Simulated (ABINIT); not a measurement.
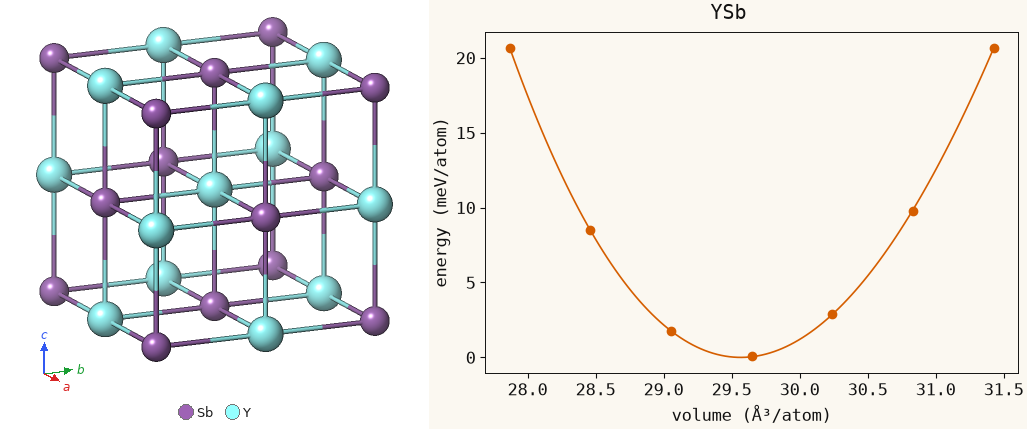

Caption: Energy against volume for YSb, space group Fm-3m (No. 225). The conventional cell is drawn beside the plot.

A third-order Birch–Murnaghan fit gives V0 = 29.57 Å³/atom, B0 = 62.1 GPa and B′ = 3.5. The energy is 20.68 meV/atom at volume 27.87 Å³/atom and 20.64 meV/atom at 31.43 Å³/atom; the lowest computed point is at volume 29.65 Å³/atom (0.06 meV/atom).

How it was computed, with ABINIT 10.8.3: plane-wave DFT, no spin polarisation; energies at scaled volumes of the given cell, shape and fractions fixed, counted from the fit's minimum, third-order Birch-Murnaghan fit. Level: revPBE with D3.

| setting | value |
| --- | --- |
| k mesh | 8×8×8 |
| occupations | Fermi–Dirac |
| smearing width | 0.05 eV |
| potentials | JTH PAW PBE v2.0 |
| wave cutoff | 408.2 eV |
| program settings | ecut fine grid 816.342 eV |

Cell as given: a = 4.377 Å, b = 4.377 Å, c = 4.377 Å, α = 60.00°, β = 60.00°, γ = 60.00°; 2 atoms.

Limits of the calculation: pressures at fixed basis lie under the slope of the energies; the cutoff is too low for a sound stress, which is left out.

The revPBE+D3 equation of state behind this (2 atoms in its input) took 2.1 min of wall time on one thread of Arm Neoverse V1. The command was `abinit run.abi > log 2>&1`. The host was shared, so the time is rough.
